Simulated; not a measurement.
**C₁₀H₁₈: one molecule under many settings**

Aim: run C₁₀H₁₈ under a spread of inputs, and see what each costs and gives.

Method: the settings change from run to run; program: unnamed code, Gaussian basis.

## Step 1: The relaxed structure

The structure was relaxed beforehand with PBE0-D4 in a triple-zeta def2 set.

28 atoms, charge 0, spin multiplicity 1.

Atoms are counted from 1 here; the program's logs count them from 0.

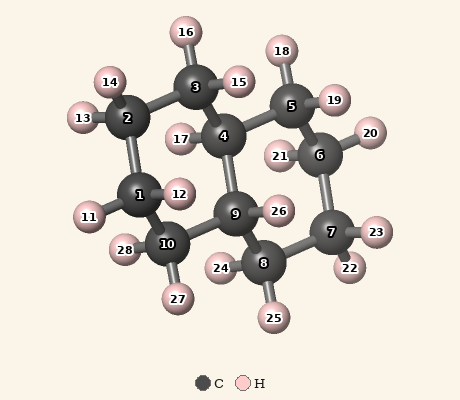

The structure; carbon dark grey, hydrogen pink; atoms are numbered from 1 in the order of the file.

## Step 2: BHLYP/cc-pVTZ

This run has density fitting with def2-universal-jkfit.

The input, in.yaml:

```yaml
crystal:
  periodic: [false, false, false]
  atoms:
    - {symbol: C, position_ang: [-0.951406, -2.455874, 0.111523]}
    - {symbol: C, position_ang: [-1.974266, -1.622463, -0.647135]}
    - {symbol: C, position_ang: [-1.912079, -0.161347, -0.228290]}
    - {symbol: C, position_ang: [-0.512964, 0.418313, -0.383247]}
    - {symbol: C, position_ang: [-0.448189, 1.879291, 0.039706]}
    - {symbol: C, position_ang: [0.951397, 2.455870, -0.111544]}
    - {symbol: C, position_ang: [1.974278, 1.622471, 0.647099]}
    - {symbol: C, position_ang: [1.912072, 0.161342, 0.228297]}
    - {symbol: C, position_ang: [0.512954, -0.418311, 0.383269]}
    - {symbol: C, position_ang: [0.448184, -1.879292, -0.039676]}
    - {symbol: H, position_ang: [-0.974607, -3.494394, -0.232404]}
    - {symbol: H, position_ang: [-1.219927, -2.474070, 1.175357]}
    - {symbol: H, position_ang: [-1.772327, -1.697083, -1.723161]}
    - {symbol: H, position_ang: [-2.981631, -2.020545, -0.491905]}
    - {symbol: H, position_ang: [-2.216485, -0.070709, 0.823172]}
    - {symbol: H, position_ang: [-2.625537, 0.433770, -0.808479]}
    - {symbol: H, position_ang: [-0.241276, 0.363497, -1.449910]}
    - {symbol: H, position_ang: [-1.168313, 2.465125, -0.541694]}
    - {symbol: H, position_ang: [-0.762282, 1.956409, 1.089395]}
    - {symbol: H, position_ang: [0.974612, 3.494397, 0.232361]}
    - {symbol: H, position_ang: [1.219886, 2.474044, -1.175387]}
    - {symbol: H, position_ang: [2.981639, 2.020540, 0.491818]}
    - {symbol: H, position_ang: [1.772382, 1.697124, 1.723130]}
    - {symbol: H, position_ang: [2.216480, 0.070670, -0.823160]}
    - {symbol: H, position_ang: [2.625526, -0.433762, 0.808504]}
    - {symbol: H, position_ang: [0.241273, -0.363488, 1.449934]}
    - {symbol: H, position_ang: [1.168283, -2.465124, 0.541756]}
    - {symbol: H, position_ang: [0.762321, -1.956419, -1.089351]}
basis:
  gaussian: {orbitals: cc-pVTZ, fitting: {mean_field: def2-universal-jkfit}}
hamiltonian: {xc: {name: BHLYP}}
output: {forces: true}
```

Launch:

```bash
dft run in.yaml --threads 4 --pin off --events-out ev --progress --plain --max-ram 66560MiB --backend cuda --devices 0, --max-vram 37GiB
```

Standard output:

```text
Functional definition: BHLYP
  name "BHLYP"
  cite "Becke, J. Chem. Phys. 98, 1372 (1993) doi:10.1063/1.464304"
  cite "Becke, Phys. Rev. A 38, 3098 (1988) doi:10.1103/PhysRevA.38.3098"
  cite "Lee, Yang & Parr, Phys. Rev. B 37, 785 (1988) doi:10.1103/PhysRevB.37.785"
  parameter a = 0.5
  exchange = (1 - a)*b88_x + a*exact_x
  correlation = lyp_c
1074 factors; integrals over basis functions are off by at most 8.9e-1 eV
mean field evaluation 1: about -10648.3390 eV, gradient 7.4e1 eV
mean field evaluation 2: about -10648.8809 eV, gradient 7.3e1 eV
mean field evaluation 4: about -10661.6229 eV, gradient 3.0e0 eV
mean field evaluation 8: about -10661.6398 eV, gradient 3.6e-2 eV
mean field -10661.63982810 eV, -391.8080369636 hartree, gradient 6.0e-5 eV, S^2 0.000000; 0 other end points of the search recorded, 0 dependent functions left out
the calculation of the forces begins
reference -10661.64008192 eV, -391.8080462914 hartree; 39, 39 occupied and 513, 513 virtual orbitals, 1074 factors
Total energy: -10661.64008192 eV, -391.8080462914 hartree
Atom 0 at    -0.951406    -2.455874     0.111523 Å, force    -0.068876    -0.263735     0.158085 eV/Å
Atom 1 at    -1.974266    -1.622463    -0.647135 Å, force    -0.204999    -0.118029    -0.208256 eV/Å
Atom 2 at    -1.912079    -0.161347    -0.228290 Å, force    -0.251205     0.170933     0.097307 eV/Å
Atom 3 at    -0.512964     0.418313    -0.383247 Å, force     0.049279    -0.002242    -0.251986 eV/Å
Atom 4 at    -0.448189     1.879291     0.039706 Å, force    -0.254470     0.166351     0.096674 eV/Å
Atom 5 at     0.951397     2.455870    -0.111544 Å, force     0.068866     0.263736    -0.158119 eV/Å
Atom 6 at     1.974278     1.622471     0.647099 Å, force     0.204970     0.117992     0.208239 eV/Å
Atom 7 at     1.912072     0.161342     0.228297 Å, force     0.251200    -0.170916    -0.097246 eV/Å
Atom 8 at     0.512954    -0.418311     0.383269 Å, force    -0.049239     0.002254     0.251999 eV/Å
Atom 9 at     0.448184    -1.879292    -0.039676 Å, force     0.254490    -0.166362    -0.096666 eV/Å
Atom 10 at    -0.974607    -3.494394    -0.232404 Å, force     0.006187     0.299816     0.097970 eV/Å
Atom 11 at    -1.219927    -2.474070     1.175357 Å, force     0.074604    -0.007286    -0.307383 eV/Å
Atom 12 at    -1.772327    -1.697083    -1.723161 Å, force    -0.069129     0.014937     0.308412 eV/Å
Atom 13 at    -2.981631    -2.020545    -0.491905 Å, force     0.290853     0.114238    -0.043573 eV/Å
Atom 14 at    -2.216485    -0.070709     0.823172 Å, force     0.070569    -0.031077    -0.309288 eV/Å
Atom 15 at    -2.625537     0.433770    -0.808479 Å, force     0.200177    -0.182880     0.165814 eV/Å
Atom 16 at    -0.241276     0.363497    -1.449910 Å, force    -0.097188     0.028591     0.313141 eV/Å
Atom 17 at    -1.168313     2.465125    -0.541694 Å, force     0.216580    -0.160023     0.168811 eV/Å
Atom 18 at    -0.762282     1.956409     1.089395 Å, force     0.090290    -0.003570    -0.305651 eV/Å
Atom 19 at     0.974612     3.494397     0.232361 Å, force    -0.006192    -0.299823    -0.097953 eV/Å
Atom 20 at     1.219886     2.474044    -1.175387 Å, force    -0.074604     0.007299     0.307398 eV/Å
Atom 21 at     2.981639     2.020540     0.491818 Å, force    -0.290815    -0.114215     0.043599 eV/Å
Atom 22 at     1.772382     1.697124     1.723130 Å, force     0.069098    -0.014950    -0.308396 eV/Å
Atom 23 at     2.216480     0.070670    -0.823160 Å, force    -0.070583     0.031087     0.309241 eV/Å
Atom 24 at     2.625526    -0.433762     0.808504 Å, force    -0.200167     0.182868    -0.165823 eV/Å
Atom 25 at     0.241273    -0.363488     1.449934 Å, force     0.097175    -0.028590    -0.313167 eV/Å
Atom 26 at     1.168283    -2.465124     0.541756 Å, force    -0.216547     0.160017    -0.168819 eV/Å
Atom 27 at     0.762321    -1.956419    -1.089351 Å, force    -0.090328     0.003580     0.305635 eV/Å
Dipole moment:     0.000001    -0.000000     0.000000 e Å
```

It took 7 s on 1 × H100 (card shared with other runs) with 4 threads of AMD EPYC 7R13, shared host.

Largest force 0.329 eV/Å, dipole 0.00 D.

## Step 3: revPBE0/6-31++G**

Options: coordinates scaled by 1.25, D3(BJ) dispersion.

The input, in.yaml:

```yaml
crystal:
  periodic: [false, false, false]
  atoms:
    - {symbol: C, position_ang: [-1.189257, -3.069842, 0.139403]}
    - {symbol: C, position_ang: [-2.467833, -2.028079, -0.808919]}
    - {symbol: C, position_ang: [-2.390099, -0.201684, -0.285362]}
    - {symbol: C, position_ang: [-0.641205, 0.522891, -0.479059]}
    - {symbol: C, position_ang: [-0.560236, 2.349113, 0.049633]}
    - {symbol: C, position_ang: [1.189246, 3.069837, -0.139431]}
    - {symbol: C, position_ang: [2.467847, 2.028089, 0.808874]}
    - {symbol: C, position_ang: [2.390090, 0.201678, 0.285372]}
    - {symbol: C, position_ang: [0.641193, -0.522888, 0.479087]}
    - {symbol: C, position_ang: [0.560230, -2.349115, -0.049595]}
    - {symbol: H, position_ang: [-1.218259, -4.367993, -0.290505]}
    - {symbol: H, position_ang: [-1.524909, -3.092588, 1.469196]}
    - {symbol: H, position_ang: [-2.215409, -2.121354, -2.153951]}
    - {symbol: H, position_ang: [-3.727039, -2.525681, -0.614881]}
    - {symbol: H, position_ang: [-2.770607, -0.088387, 1.028965]}
    - {symbol: H, position_ang: [-3.281921, 0.542213, -1.010598]}
    - {symbol: H, position_ang: [-0.301596, 0.454372, -1.812388]}
    - {symbol: H, position_ang: [-1.460391, 3.081406, -0.677117]}
    - {symbol: H, position_ang: [-0.952852, 2.445511, 1.361744]}
    - {symbol: H, position_ang: [1.218265, 4.367996, 0.290451]}
    - {symbol: H, position_ang: [1.524858, 3.092555, -1.469234]}
    - {symbol: H, position_ang: [3.727049, 2.525675, 0.614773]}
    - {symbol: H, position_ang: [2.215477, 2.121405, 2.153913]}
    - {symbol: H, position_ang: [2.770600, 0.088337, -1.028950]}
    - {symbol: H, position_ang: [3.281908, -0.542203, 1.010630]}
    - {symbol: H, position_ang: [0.301591, -0.454360, 1.812418]}
    - {symbol: H, position_ang: [1.460354, -3.081405, 0.677195]}
    - {symbol: H, position_ang: [0.952902, -2.445524, -1.361689]}
basis:
  gaussian: {orbitals: "6-31++G**"}
hamiltonian: {xc: {name: revPBE0}, dispersion: d3bj}
```

The command is unchanged.

Standard output:

```text
Functional definition: revPBE0
  name "revPBE0"
  cite "Zhang & Yang, Phys. Rev. Lett. 80, 890 (1998) doi:10.1103/PhysRevLett.80.890"
  cite "Adamo & Barone, J. Chem. Phys. 110, 6158 (1999) doi:10.1063/1.478522"
  cite "Perdew, Burke & Ernzerhof, Phys. Rev. Lett. 77, 3865 (1996) doi:10.1103/PhysRevLett.77.3865"
  parameter a = 0.25
  parameter kappa = 1.245
  parameter beta = 0.06672455060314922
  exchange = (1 - a)*pbe_x(kappa = kappa, mu = beta*pi^2/3) + a*exact_x
  correlation = pbe_c(beta = beta)
3158 factors; their error is unknown
mean field evaluation 1: about -10622.3737 eV, gradient 6.3e1 eV
mean field evaluation 2: about -10602.4731 eV, gradient 1.0e2 eV
mean field evaluation 4: about -10634.5027 eV, gradient 7.1e0 eV
mean field evaluation 8: about -10634.6512 eV, gradient 1.3e-1 eV
mean field evaluation 16: about -10634.4073 eV, gradient 7.9e-5 eV
mean field -10634.40730018 eV, -390.8072600214 hartree, gradient 7.9e-5 eV, S^2 0.000000; 0 other end points of the search recorded, 0 dependent functions left out
reference -10634.40744993 eV, -390.8072655246 hartree; 39, 39 occupied and 259, 259 virtual orbitals, 3158 factors
Total energy: -10635.97481287 eV, -390.8648650504 hartree
```

It took 4.3 s on 1 × H100 (card shared with other runs) with 4 threads of AMD EPYC 7R13, shared host.

## Step 4: BHLYP/def2-TZVPD

This run has multiplicity 3.

The input, in.yaml:

```yaml
crystal:
  periodic: [false, false, false]
  atoms:
    - {symbol: C, position_ang: [-0.951406, -2.455874, 0.111523]}
    - {symbol: C, position_ang: [-1.974266, -1.622463, -0.647135]}
    - {symbol: C, position_ang: [-1.912079, -0.161347, -0.228290]}
    - {symbol: C, position_ang: [-0.512964, 0.418313, -0.383247]}
    - {symbol: C, position_ang: [-0.448189, 1.879291, 0.039706]}
    - {symbol: C, position_ang: [0.951397, 2.455870, -0.111544]}
    - {symbol: C, position_ang: [1.974278, 1.622471, 0.647099]}
    - {symbol: C, position_ang: [1.912072, 0.161342, 0.228297]}
    - {symbol: C, position_ang: [0.512954, -0.418311, 0.383269]}
    - {symbol: C, position_ang: [0.448184, -1.879292, -0.039676]}
    - {symbol: H, position_ang: [-0.974607, -3.494394, -0.232404]}
    - {symbol: H, position_ang: [-1.219927, -2.474070, 1.175357]}
    - {symbol: H, position_ang: [-1.772327, -1.697083, -1.723161]}
    - {symbol: H, position_ang: [-2.981631, -2.020545, -0.491905]}
    - {symbol: H, position_ang: [-2.216485, -0.070709, 0.823172]}
    - {symbol: H, position_ang: [-2.625537, 0.433770, -0.808479]}
    - {symbol: H, position_ang: [-0.241276, 0.363497, -1.449910]}
    - {symbol: H, position_ang: [-1.168313, 2.465125, -0.541694]}
    - {symbol: H, position_ang: [-0.762282, 1.956409, 1.089395]}
    - {symbol: H, position_ang: [0.974612, 3.494397, 0.232361]}
    - {symbol: H, position_ang: [1.219886, 2.474044, -1.175387]}
    - {symbol: H, position_ang: [2.981639, 2.020540, 0.491818]}
    - {symbol: H, position_ang: [1.772382, 1.697124, 1.723130]}
    - {symbol: H, position_ang: [2.216480, 0.070670, -0.823160]}
    - {symbol: H, position_ang: [2.625526, -0.433762, 0.808504]}
    - {symbol: H, position_ang: [0.241273, -0.363488, 1.449934]}
    - {symbol: H, position_ang: [1.168283, -2.465124, 0.541756]}
    - {symbol: H, position_ang: [0.762321, -1.956419, -1.089351]}
basis:
  gaussian: {orbitals: def2-TZVPD}
magnetization: {spin_polarized: true, initial_magnetization: 2}
hamiltonian: {xc: {name: BHLYP}}
```

The command is unchanged.

Standard output:

```text
Functional definition: BHLYP
  name "BHLYP"
  cite "Becke, J. Chem. Phys. 98, 1372 (1993) doi:10.1063/1.464304"
  cite "Becke, Phys. Rev. A 38, 3098 (1988) doi:10.1103/PhysRevA.38.3098"
  cite "Lee, Yang & Parr, Phys. Rev. B 37, 785 (1988) doi:10.1103/PhysRevB.37.785"
  parameter a = 0.5
  exchange = (1 - a)*b88_x + a*exact_x
  correlation = lyp_c
3208 factors; their error is unknown
mean field evaluation 1: about -10639.4269 eV, gradient 5.2e1 eV
mean field evaluation 2: about -10640.4050 eV, gradient 5.2e1 eV
mean field evaluation 4: about -10653.6369 eV, gradient 4.4e0 eV
mean field evaluation 8: about -10653.7958 eV, gradient 4.4e-1 eV
mean field evaluation 16: about -10653.7756 eV, gradient 1.6e-2 eV
mean field evaluation 32: about -10653.7873 eV, gradient 7.4e-1 eV
mean field evaluation 64: about -10653.8685 eV, gradient 1.5e0 eV
mean field evaluation 96: about -10653.8397 eV, gradient 7.3e-1 eV
mean field evaluation 128: about -10653.8516 eV, gradient 7.8e-1 eV
mean field -10653.88620245 eV, -391.5230964766 hartree, gradient 5.7e-6 eV, S^2 2.005805; 8 other end points of the search recorded, 0 dependent functions left out
reference -10653.88646893 eV, -391.5231062697 hartree; 40, 38 occupied and 492, 494 virtual orbitals, 3208 factors
Total energy: -10653.88646893 eV, -391.5231062697 hartree
```

It took 53 s on 1 × H100 (card shared with other runs) with 4 threads of AMD EPYC 7R13, shared host.

⟨S²⟩ 2.006.

## Step 5: r2SCAN0/def2-SVPD

Options: charge +1, multiplicity 2, atoms shaken by 0.03 Å, density fitting with cc-pVTZ-jkfit, a grid of angular degree 11, a point charge of -1.00 e beside it, D3(BJ) dispersion.

The input, in.yaml:

```yaml
crystal:
  periodic: [false, false, false]
  atoms:
    - {symbol: C, position_ang: [-0.959453, -2.487471, 0.093960]}
    - {symbol: C, position_ang: [-1.958395, -1.618604, -0.665349]}
    - {symbol: C, position_ang: [-1.950790, -0.173568, -0.217096]}
    - {symbol: C, position_ang: [-0.533380, 0.481920, -0.338208]}
    - {symbol: C, position_ang: [-0.476905, 1.911849, 0.007926]}
    - {symbol: C, position_ang: [0.936810, 2.475595, -0.132227]}
    - {symbol: C, position_ang: [2.011139, 1.651547, 0.619912]}
    - {symbol: C, position_ang: [1.917339, 0.163535, 0.190205]}
    - {symbol: C, position_ang: [0.474081, -0.435555, 0.398035]}
    - {symbol: C, position_ang: [0.382414, -1.859599, -0.003853]}
    - {symbol: H, position_ang: [-0.978019, -3.469076, -0.211756]}
    - {symbol: H, position_ang: [-1.201340, -2.436511, 1.205250]}
    - {symbol: H, position_ang: [-1.762433, -1.741781, -1.737670]}
    - {symbol: H, position_ang: [-2.953010, -2.002677, -0.504962]}
    - {symbol: H, position_ang: [-2.241374, -0.080069, 0.838681]}
    - {symbol: H, position_ang: [-2.616954, 0.421112, -0.883096]}
    - {symbol: H, position_ang: [-0.234043, 0.301984, -1.470063]}
    - {symbol: H, position_ang: [-1.170395, 2.425976, -0.539087]}
    - {symbol: H, position_ang: [-0.756360, 1.936410, 1.126280]}
    - {symbol: H, position_ang: [0.963445, 3.447974, 0.227307]}
    - {symbol: H, position_ang: [1.152475, 2.454054, -1.208414]}
    - {symbol: H, position_ang: [2.977585, 2.041703, 0.537870]}
    - {symbol: H, position_ang: [1.824416, 1.687551, 1.726532]}
    - {symbol: H, position_ang: [2.205486, 0.064544, -0.850532]}
    - {symbol: H, position_ang: [2.631500, -0.484652, 0.775088]}
    - {symbol: H, position_ang: [0.238432, -0.410976, 1.465418]}
    - {symbol: H, position_ang: [1.182653, -2.488936, 0.543469]}
    - {symbol: H, position_ang: [0.733852, -1.951141, -1.176480]}
basis:
  gaussian: {orbitals: def2-SVPD, fitting: {mean_field: cc-pVTZ-jkfit}, final_grid: {core_spheres: 5, valence_spheres: 4, degree: 11}, point_charges: [{charge: -1.00, position_ang: [7.590, 0.359, 0.866]}]}
total_charge: 1
magnetization: {spin_polarized: true, initial_magnetization: 1}
hamiltonian: {xc: {name: r2SCAN0}, dispersion: d3bj}
output: {forces: true}
```

Same command.

Standard output:

```text
Warning: the engine holds no damping parameters fitted to this dispersion correction and functional, so the run takes those fitted to r2scan0 beside the three-body term, which d3bj leaves out (hamiltonian.dispersion, under Limitations)
Functional definition: r2SCAN0
  name "r2SCAN0"
  cite "Bursch, Neugebauer, Ehlert & Grimme, J. Chem. Phys. 156, 134105 (2022) doi:10.1063/5.0086040"
  cite "Furness, Kaplan, Ning, Perdew & Sun, J. Phys. Chem. Lett. 11, 8208 (2020) doi:10.1021/acs.jpclett.0c02405"
  cite "Furness, Kaplan, Ning, Perdew & Sun, J. Phys. Chem. Lett. 11, 9248 (2020) doi:10.1021/acs.jpclett.0c03077"
  parent r2scan
  parameter a = 0.25
  parameter k0 = 0.174
  parameter k1 = 0.065
  parameter a1 = 4.9479
  exchange = (1 - a)*r2scan_x(k0 = k0, k1 = k1, a1 = a1) + a*exact_x
  correlation = r2scan_c
1330 factors; integrals over basis functions are off by at most 1.0e-1 eV
mean field evaluation 1: about -10623.2872 eV, gradient 5.9e1 eV
mean field evaluation 2: about -10613.7456 eV, gradient 7.4e1 eV
mean field evaluation 4: about -10641.7174 eV, gradient 6.9e0 eV
mean field evaluation 8: about -10642.0474 eV, gradient 2.8e-1 eV
mean field evaluation 16: about -10642.2480 eV, gradient 6.0e-3 eV
mean field evaluation 32: about -10642.2480 eV, gradient 3.1e-5 eV
mean field -10642.24802330 eV, -391.0954012814 hartree, gradient 6.2e-6 eV, S^2 0.754215; 6 other end points of the search recorded, 0 dependent functions left out
the calculation of the forces begins
reference -10642.24803154 eV, -391.0954015842 hartree; 39, 38 occupied and 305, 306 virtual orbitals, 1330 factors
Total energy: -10642.53147392 eV, -391.1058178995 hartree
Atom 0 at    -0.959453    -2.487471     0.093960 Å, force    -1.435294     2.922511     3.107026 eV/Å
Atom 1 at    -1.958395    -1.618604    -0.665349 Å, force     0.913561     0.205957     0.055569 eV/Å
Atom 2 at    -1.950790    -0.173568    -0.217096 Å, force     0.018554    -0.925577     0.266587 eV/Å
Atom 3 at    -0.533380     0.481920    -0.338208 Å, force     1.450954    -0.470260    -4.160077 eV/Å
Atom 4 at    -0.476905     1.911849     0.007926 Å, force     1.736531    -2.533128     4.528649 eV/Å
Atom 5 at     0.936810     2.475595    -0.132227 Å, force     1.134341    -1.951474    -0.919976 eV/Å
Atom 6 at     2.011139     1.651547     0.619912 Å, force    -3.919405    -2.324791     0.956539 eV/Å
Atom 7 at     1.917339     0.163535     0.190205 Å, force     0.949220     1.500863     0.183114 eV/Å
Atom 8 at     0.474081    -0.435555     0.398035 Å, force    -0.320808    -1.119329     1.599923 eV/Å
Atom 9 at     0.382414    -1.859599    -0.003853 Å, force     3.488289    -0.797358    -3.842474 eV/Å
Atom 10 at    -0.978019    -3.469076    -0.211756 Å, force     0.128313    -2.545361    -0.733659 eV/Å
Atom 11 at    -1.201340    -2.436511     1.205250 Å, force    -0.167783    -0.368765    -1.106212 eV/Å
Atom 12 at    -1.762433    -1.741781    -1.737670 Å, force     0.048483     0.448701    -0.082056 eV/Å
Atom 13 at    -2.953010    -2.002677    -0.504962 Å, force    -0.831530    -0.343336     0.207991 eV/Å
Atom 14 at    -2.241374    -0.080069     0.838681 Å, force    -0.299539    -0.051463    -0.132702 eV/Å
Atom 15 at    -2.616954     0.421112    -0.883096 Å, force     0.443153     0.031698     0.431452 eV/Å
Atom 16 at    -0.234043     0.301984    -1.470063 Å, force    -0.509400     0.810287     1.829766 eV/Å
Atom 17 at    -1.170395     2.425976    -0.539087 Å, force    -1.845166     1.968095    -1.672212 eV/Å
Atom 18 at    -0.756360     1.936410     1.126280 Å, force     0.103046     0.444580    -1.429104 eV/Å
Atom 19 at     0.963445     3.447974     0.227307 Å, force    -0.105796     2.281055     0.459329 eV/Å
Atom 20 at     1.152475     2.454054    -1.208414 Å, force     0.250635     0.266090     0.008545 eV/Å
Atom 21 at     2.977585     2.041703     0.537870 Å, force     2.078716     0.706471    -0.701029 eV/Å
Atom 22 at     1.824416     1.687551     1.726532 Å, force    -0.067045     0.056338    -0.714187 eV/Å
Atom 23 at     2.205486     0.064544    -0.850532 Å, force    -0.040631    -0.050668    -0.499041 eV/Å
Atom 24 at     2.631500    -0.484652     0.775088 Å, force    -0.807190     0.375240    -0.158230 eV/Å
Atom 25 at     0.238432    -0.410976     1.465418 Å, force    -0.115977     0.320217     0.354527 eV/Å
Atom 26 at     1.182653    -2.488936     0.543469 Å, force    -1.292525     0.801241    -0.509750 eV/Å
Atom 27 at     0.733852    -1.951141    -1.176480 Å, force    -0.687499     0.337993     2.696751 eV/Å
Dipole moment:     0.314839    -0.018356     0.059854 e Å
```

It took 6 s on 1 × H100 (card shared with other runs) with 4 threads of AMD EPYC 7R13, shared host.

Largest force 5.472 eV/Å, ⟨S²⟩ 0.754.

(Part 1 of 2 ends here.)
